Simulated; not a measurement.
# Structure of CaWO₄

CaWO₄ (space group I4₁/a, No. 88); a = 5.223 Å and c = 11.255 Å. The picture shows the structure after relaxing cell and atoms with PBEsol.

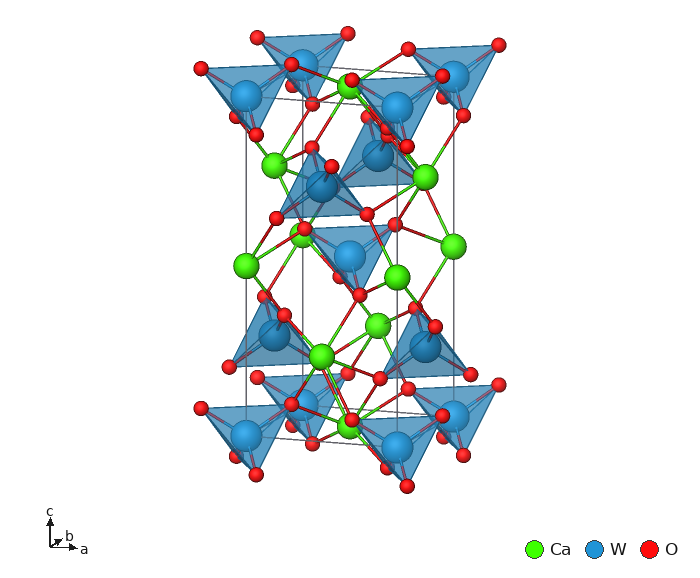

The W atoms sit inside the shaded polyhedra. The frame is the conventional cell. Atoms beyond the cell are drawn where they complete the neighbours of those inside.

Each Ca has eight O neighbours, 2.42–2.45 Å away. Around each W lie four O, at the corners of a tetrahedron, 1.79 Å away. No two WO₄ tetrahedra have an atom in common. Each O is bound to two Ca and one W. The bonds link all atoms into one three-dimensional net.

The conventional cell holds 4 formula units in 307.0 Å³, which makes a density of 6.23 g/cm³.

Cost of the run (cell relaxation, PBEsol, CaWO4, 12 atoms, k-mesh 7×7×7, cutoff 420 eV): 2.7 min of wall time on 1 thread of Arm Neoverse V1, shared host.
